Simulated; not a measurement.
# GeRh (Pnma): phonon-mediated transition temperature

Aim: the phonon-mediated transition temperature of GeRh (Pnma) at ambient pressure, over a range of μ*. The cell shown first is a relaxed one, from steps not shown here.

Main program and level: unnamed code; DFT PBEsol, scalar-relativistic, plane waves, PAW; PAW set soft_1.

**Measured values to reproduce.**

“Strong Electron-Phonon Coupling Superconductivity Induced by a Low-lying Phonon in IrGe” (2018, arxiv:1803.07238) quotes from earlier work for RhGe (bulk crystal): superconducting transition temperature (previously reported Tc) 0.96 K.

## 1. The cell after earlier relaxation steps

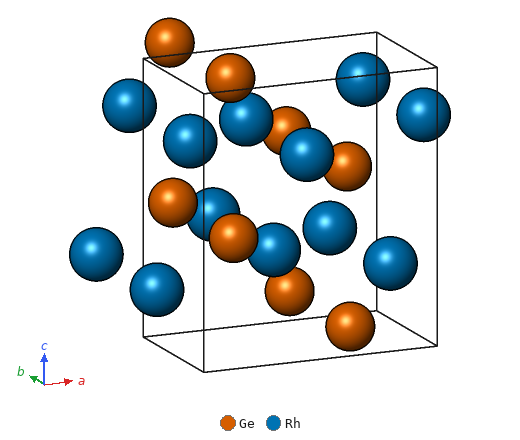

Start, viewed slightly off an axis; germanium orange, rhodium blue. 1×2×1 cells are drawn. Some periodic images of atoms are drawn too.

## 2. Coupling and resistivity: q 2×3×2, k 6×9×4, scattering 8×12×8

The run that gives the couplings also evaluates McMillan's and Allen and Dynes's formulas and, where asked, the Eliashberg equations, over a range of μ*.

input.yaml

```yaml
crystal:
  lattice:
    - [5.6305781453, 0.0, 0.0]
    - [0.0, 3.326587869, 0.0]
    - [0.0, 0.0, 6.3624895527]
  atoms:
    - { symbol: Ge, position: [0.808029593, 0.75, 0.5675446803] }
    - { symbol: Ge, position: [0.191970407, 0.25, 0.4324553197] }
    - { symbol: Ge, position: [0.691970407, 0.25, 0.0675446803] }
    - { symbol: Ge, position: [0.308029593, 0.75, 0.9324553197] }
    - { symbol: Rh, position: [0.9939187089, 0.75, 0.2021635208] }
    - { symbol: Rh, position: [0.0060812911, 0.25, 0.7978364792] }
    - { symbol: Rh, position: [0.5060812911, 0.25, 0.7021635208] }
    - { symbol: Rh, position: [0.4939187089, 0.75, 0.2978364792] }
kpoints:
  mp_grid: { grid: [6, 9, 4] }
hamiltonian:
  xc: pbesol
  pseudopotentials: { kind: paw, paw: { folder: soft_1 }, xc_functional: pbe }
scf:
  occupations: { method: methfessel_paxton, width: 0.2 }
output:
  eigenvalues: true
phonons:
  method: dfpt
  qmesh: [2, 3, 2]
  temperatures: { t_max: 1000, t_step: 50 }
  qpath:
    path:
      - [[0.0, 0.0, 0.0], [0.5, 0.0, 0.0], [0.5, 0.5, 0.0], [0.0, 0.5, 0.0], [0.0, 0.0, 0.0], [0.0, 0.0, 0.5], [0.5, 0.0, 0.5], [0.5, 0.5, 0.5], [0.0, 0.5, 0.5], [0.0, 0.0, 0.5]]
      - [[0.5, 0.0, 0.0], [0.5, 0.0, 0.5]]
    npoints: 6
  electrical_resistivity:
    mesh: [8, 12, 8]
    temperatures: [20.0, 50.0, 80.0, 100.0, 150.0, 200.0, 273.0, 300.0, 400.0, 500.0, 600.0, 800.0]
  superconductivity: { mesh: [8, 12, 8] }
```

The run is started by

```sh
> dft run input.yaml --threads 16 --pin off --max-ram 92160MiB --backend cuda --events-out ev --progress --plain --runs-dir out --max-vram 78GiB
```

Numbers of over 12 decimals in the logs are rounded to 6 here.

Log:

```text
Warning: phonons: the dynamical matrix that this run interpolates holds no multipole term above the dipole-dipole one, and a site of this crystal is no centre of inversion, so its interpolated transverse optical and acoustic branches and sound speeds can stay off near Gamma, and the density of states and the thermodynamics with them. What a run solves at a wave vector of phonons.qpoints, Gamma apart, where the deck admits one, is free of this, and under fd what a larger phonons.supercell samples
Engine: dft, aarch64-unknown-linux-gnu
Pseudopotentials: kind: paw
Pseudopotential: Ge, paw, valence charge 14, recommended cutoff 420 eV (normal), soft_1/Ge.paw
Pseudopotential: Rh, paw, valence charge 17, recommended cutoff 420 eV (normal), soft_1/Rh.paw
Functional definition: PBEsol
  exchange = pbesol_x
  correlation = pbesol_c
[...]
Crystal: 8 atoms, lattice volume = 119.173 Å³
Basis set: ecut = 420 eV, 2333 PW (Γ), exchange–correlation on 80×48×96 points (8 copies of the dense FFT grid, shifted against one another)
Bands: 75, of which v1, the nominal top of the filled ones, is band 62 counted from 1 (61 counted from 0)
Symmetry: 8 space group operations
k-points: 60 of 216
Non-local potential: Ge, projectors of the file, l = 0: 2, l = 1: 2, l = 2: 3, l = 3: 1
Non-local potential: Rh, projectors of the file, l = 0: 3, l = 1: 2, l = 2: 2, l = 3: 1
PAW form: soft (Blöchl's): semilocal exchange-correlation on the pseudo side does not see the compensation charge
PAW frozen core: Ge, regenerated for the run's functional, and the local potential with it (the file was generated under x = pbe(κ = 0.804, μ = 0.219515), c = pbe(β = 0.066725))
PAW frozen core: Rh, regenerated for the run's functional, and the local potential with it (the file was generated under x = pbe(κ = 0.804, μ = 0.219515), c = pbe(β = 0.066725))
PAW one-centre angular grid: Ge, 590 points (default); XC on 64 Gauss nodes
PAW one-centre angular grid: Rh, 590 points (default); XC on 64 Gauss nodes
Initial density: superposition of atomic densities (chi_scale 0.1, normalization cell, long waves kept (reshape's long-wave potential 0.00 eV rms))
Initial wavefunctions: pseudopotential atomic-orbital guess
[...]
Functional: x = pbesol(κ = 0.804, μ = 0.123457), c = pbesol(β = 0.046)
SCF iter   1: F=—  HF=-42377.672016 eV  |F-HF|=—  |Δ(HF+E_count)|=         —  Δρ=1.18e-1  dr2=1.97e1  ethr=3.10e-3  ⟨swp⟩=5.0  Hψ=14194  notcnv=0
preconditioner: auto → Kerker (q_TF=auto, 2.746 Å⁻¹)  [metal: Δε(μ)=0.014 eV  Ē_g=17.494 eV  σ=0.200 eV  W_gap=0.06  n_scr=42 (ndim 8)  ℏωp=32.6 eV  f_vac=0.000  D(μ)=4.47/eV (n_scr^D=38)]
SCF iter   2: F=—  HF=-42374.647081 eV  |F-HF|=—  |Δ(HF+E_count)|=    3.02e0  S|Δr|=    0.00e0  Δρ=5.47e-2  dr2=4.40e0  ethr=3.10e-3  ⟨swp⟩=2.0  Hψ=6923  notcnv=0  defer=180
[...]
SCF iter  12: F=-42373.859704 eV  HF=-42373.859704 eV  |F-HF|=1.46e-11  |Δ(HF+E_count)|=  1.46e-11  S|Δr|=    0.00e0  Δρ=6.04e-8  dr2=5.00e-12  ethr=1.00e-12  ⟨swp⟩=10.5  Hψ=21444  notcnv=0
SCF 1 converged in 12 iterations: F = -42373.859704 eV  dr2 = 5.00e-12
  greatest PAW one-centre occupation: 0.999 electrons in one spin orbital (limit 2), on the Rh atom at site 7 (counted from 0), in its partial waves of l = 0
[...]
iter 1 solved again at ethr=9.71e-8 eV; its pass at ethr=3.10e-3 eV (dr2=1.20e-4 eV) is discarded
SCF iter   1: F=—  HF=-42373.859190 eV  |F-HF|=—  |Δ(HF+E_count)|=         —  Δρ=5.15e-7  dr2=2.59e-10  ethr=9.71e-8  ⟨swp⟩=3.0  Hψ=24816  notcnv=0
eigensolver tolerance schedule: the retry pair's looser diagonalisation over-reported the residual by 465373.98 of it (diagonalisation noise at an unbounded share of the residual, at the tolerance the schedule requests for it); recorded, not acted on — ethr = c·dr2/N_el stays at c = 1.0e-1
preconditioner: auto → Kerker (q_TF=auto, 2.746 Å⁻¹)  [metal: Δε(μ)=0.036 eV  Ē_g=17.227 eV  σ=0.200 eV  W_gap=0.15  n_scr=42 (ndim 8)  ℏωp=32.6 eV  f_vac=0.000  D(μ)=4.49/eV (n_scr^D=38)]
SCF iter   2: F=—  HF=-42373.859704 eV  |F-HF|=—  |Δ(HF+E_count)|=   5.14e-4  S|Δr|=    0.00e0  Δρ=2.25e-7  dr2=4.08e-11  ethr=1.00e-12  ⟨swp⟩=3.9  Hψ=12195  notcnv=0
[...]
SCF 2 converged in 4 iterations: F = -42373.859704 eV  dr2 = 6.70e-12
[...]
SCF 3 converged in 12 iterations: F = -42373.859704 eV  dr2 = 5.02e-12
[...]
SCF converged after 12 iterations
[...]
mean free path at 50 K (of a tensor a third of its trace): 49.4 nm by what each carries, 31.9 by the Fermi surface alone
  Hall coefficient in a weak field at 50 K (a third of the trace): 6.488e-10 m³/C (how far it moves between the two finest meshes is not known); by each state's relaxation time: 6.170e-10 m³/C; by a constant relaxation time: 1.737e-10 m³/C
  mean free path at 80 K (of a tensor a third of its trace): 20.7 nm by what each carries, 14.8 by the Fermi surface alone
  Hall coefficient in a weak field at 80 K (a third of the trace): 5.382e-10 m³/C (how far it moves between the two finest meshes is not known); by each state's relaxation time: 5.107e-10 m³/C; by a constant relaxation time: 1.740e-10 m³/C
  mean free path at 100 K (of a tensor a third of its trace): 14.6 nm by what each carries, 10.7 by the Fermi surface alone
  Hall coefficient in a weak field at 100 K (a third of the trace): 4.998e-10 m³/C (how far it moves between the two finest meshes is not known); by each state's relaxation time: 4.741e-10 m³/C; by a constant relaxation time: 1.742e-10 m³/C
  mean free path at 150 K (of a tensor a third of its trace): 8.32 nm by what each carries, 6.36 by the Fermi surface alone
  Hall coefficient in a weak field at 150 K (a third of the trace): 4.569e-10 m³/C (how far it moves between the two finest meshes is not known); by each state's relaxation time: 4.332e-10 m³/C; by a constant relaxation time: 1.754e-10 m³/C
  mean free path at 200 K (of a tensor a third of its trace): 5.87 nm by what each carries, 4.54 by the Fermi surface alone
  Hall coefficient in a weak field at 200 K (a third of the trace): 4.436e-10 m³/C (how far it moves between the two finest meshes is not known); by each state's relaxation time: 4.205e-10 m³/C; by a constant relaxation time: 1.774e-10 m³/C
  mean free path at 273 K (of a tensor a third of its trace): 4.14 nm by what each carries, 3.21 by the Fermi surface alone
  Hall coefficient in a weak field at 273 K (a third of the trace): 4.398e-10 m³/C (how far it moves between the two finest meshes is not known); by each state's relaxation time: 4.170e-10 m³/C; by a constant relaxation time: 1.812e-10 m³/C
  mean free path at 300 K (of a tensor a third of its trace): 3.73 nm by what each carries, 2.90 by the Fermi surface alone
  Hall coefficient in a weak field at 300 K (a third of the trace): 4.402e-10 m³/C (how far it moves between the two finest meshes is not known); by each state's relaxation time: 4.174e-10 m³/C; by a constant relaxation time: 1.827e-10 m³/C
  mean free path at 400 K (of a tensor a third of its trace): 2.75 nm by what each carries, 2.13 by the Fermi surface alone
  Hall coefficient in a weak field at 400 K (a third of the trace): 4.451e-10 m³/C (how far it moves between the two finest meshes is not known); by each state's relaxation time: 4.219e-10 m³/C; by a constant relaxation time: 1.882e-10 m³/C
  mean free path at 500 K (of a tensor a third of its trace): 2.19 nm by what each carries, 1.68 by the Fermi surface alone
  Hall coefficient in a weak field at 500 K (a third of the trace): 4.518e-10 m³/C (how far it moves between the two finest meshes is not known); by each state's relaxation time: 4.278e-10 m³/C; by a constant relaxation time: 1.931e-10 m³/C
  mean free path at 600 K (of a tensor a third of its trace): 1.83 nm by what each carries, 1.39 by the Fermi surface alone
  Hall coefficient in a weak field at 600 K (a third of the trace): 4.588e-10 m³/C (how far it moves between the two finest meshes is not known); by each state's relaxation time: 4.337e-10 m³/C; by a constant relaxation time: 1.969e-10 m³/C
  mean free path at 800 K (of a tensor a third of its trace): 1.39 nm by what each carries, 1.02 by the Fermi surface alone
  Hall coefficient in a weak field at 800 K (a third of the trace): 4.714e-10 m³/C (how far it moves between the two finest meshes is not known); by each state's relaxation time: 4.433e-10 m³/C; by a constant relaxation time: 2.010e-10 m³/C
  the resistivity times a path that all electrons share, by the Fermi surface of the deck's mesh alone (a third of the trace): 1.904e-15 Ω·m²
  not converged in the mesh (λ; λ_tr; the resistivity at 20 K by 70.73 %; the resistivity at 50 K by 56.71 %; the resistivity at 80 K by 50.69 %; the resistivity at 100 K by 48.68 %; the resistivity at 150 K by 46.01 %; the resistivity at 200 K by 44.29 %; the resistivity at 273 K by 42.03 %; the resistivity at 300 K by 41.21 %; the resistivity at 400 K by 38.18 %; the resistivity at 500 K by 35.24 %; the resistivity [...]
  vibrations of 12 cells: unjudged by the run; compare a larger repeat
  the changes of the potential over all sites missed a rigid shift's by 0.00 % (the site terms' by 0.01 %)
  at the force constants' own smearing the fine mesh and the k-points of their solves give squared frequencies that differ by 22.5 % of the larger at the most, at (0, 0.3333, -0.5)
--- Superconductivity: potentials and phonons of a 2×3×2 supercell ---
           mesh         λ    ħω_log (meV)  μ* declared at (meV)
         8×12×8    0.6708           9.429               14.337
          4×6×4    0.5913           9.613               14.668
  λ by the species' shares of the modes' patterns: Ge 0.2555, Rh 0.4152
  with the Fermi level up to 33.1 meV (the hardest mode) off, states and modes as they are: density of states 1.8277 to 1.9656 /eV of one spin and cell, λ 0.6644 to 0.6714
  transition temperature on the deck's mesh (K), isotropic and anisotropic, restricted to the Fermi surface (FSR) and over the full bandwidth (FBW), and the last with the density of states resolved in a narrower window:
        μ*   McMillan   Allen–Dynes      iso. FSR      iso. FBW    aniso. FSR    aniso. FBW  narrow window
      0.08      4.040         4.219         3.741         3.740         4.266         4.262          4.263
      0.10      3.419         3.556         3.065         3.065         3.602         3.599          3.600
      0.12      2.840         2.943         2.468         2.468         3.010         3.007          3.008
      0.13      2.567         2.656         2.199         2.198         2.740         2.737          2.738
      0.14      2.307         2.383         1.949         1.948         2.488         2.485          2.486
      0.16      1.825         1.880         1.505         1.504         2.033         2.030          2.032
      0.20      1.030         1.057         0.829         0.828         1.310         1.308          1.309
  isotope coefficients −∂ln Tc/∂ln M under μ* = 0.13, the force constants as they are, of the isotropic transitions restricted to the Fermi surface and over the full bandwidth: Ge 0.115 and 0.115, Rh 0.285 and 0.285
  gaps at the Fermi level over the full bandwidth under μ* = 0.1, 0.900 K: 0.185 to 1.049 meV
  gaps at the Fermi level over the full bandwidth under μ* = 0.13, 0.684 K: 0.103 to 0.820 meV
  gaps at the Fermi level over the full bandwidth under μ* = 0.16, 0.508 K: 0.047 to 0.626 meV
  not converged in the mesh (λ, the transition temperature): between neighbouring meshes, the two finest first, λ moves by 11.85 % and the anisotropic transition temperature over the full bandwidth at μ* = 0.13 by 21.93 %; converged means that the two finest part by at most 2.00 % and 5.00 %
  vibrations of 12 cells: unjudged by the run; compare a larger repeat
  the changes of the potential over all sites missed a rigid shift's by 0.00 % (the site terms' by 0.01 %)
  at the force constants' own smearing the fine mesh and the k-points of their solves give squared frequencies that differ by 22.5 % of the larger at the most, at (0, 0.3333, -0.5)
```

Run time: 2.3 min. Hardware: 1 × NVIDIA GB200 with 16 threads of Arm Neoverse V2, shared host; peak memory 6.6 GiB; 17 min of CPU time.

This step gave:

```yaml
volume_per_atom: 14.90 Å³/atom
metallic_on_mesh: yes
gap_on_the_k_mesh: 0 eV
zero_point_energy: 0.2568 eV/cell
share_of_imaginary_modes: 0
highest_frequency_on_the_path_or_at_a_solved_wavevector: 266 cm⁻¹
debye_temperature_second_moment: 341 K
resistivity_at_300_k: 70.25 μΩ cm, mean of the axes
coupling_constant_lambda: 0.6708
density_of_states_at_the_fermi_level: 1.905 states/eV a spin and cell
log_mean_phonon_energy_omega_log: 9.429 meV
transport_coupling_constant_lambda_tr: 0.7002, 0.7028, 0.7749 (xx, yy, zz)
drude_plasma_energy: 2.489, 5.791, 3.453 eV (xx, yy, zz)
resistivity_times_mean_free_path: 31.23, 7.496, 18.39 × 10⁻¹⁶ Ω m² (xx, yy, zz)
second_moment_phonon_energy_omega: 14.34 meV
```

Transition temperatures:

```
  μ*  McMillan Tc (K)  Allen–Dynes Tc (K)  isotropic Fermi-surface Tc (K)  isotropic full bandwidth Tc (K)  anisotropic Fermi-surface Tc (K)  anisotropic full bandwidth Tc (K)  anisotropic narrow window Tc (K)
0.08             4.04                4.22                            3.74                             3.74                              4.27                               4.26                              4.26
 0.1             3.42                3.56                            3.07                             3.06                               3.6                                3.6                               3.6
0.12             2.84                2.94                            2.47                             2.47                              3.01                               3.01                              3.01
0.13             2.57                2.66                             2.2                              2.2                              2.74                               2.74                              2.74
0.14             2.31                2.38                            1.95                             1.95                              2.49                               2.48                              2.49
0.16             1.82                1.88                             1.5                              1.5                              2.03                               2.03                              2.03
 0.2             1.03                1.06                           0.829                            0.828                              1.31                               1.31                              1.31
```

(Continued in part 2 of 2.)

[Logs are printed without paths, hosts, clocks, repeated set-up lines and the standing remarks that a program may print on its own settings, such as how far it seeks lower states.]

[Hosts, paths, dates, database ids (printed as entryN), source tags and the programs' standing remarks are cut or masked in the printed files.]
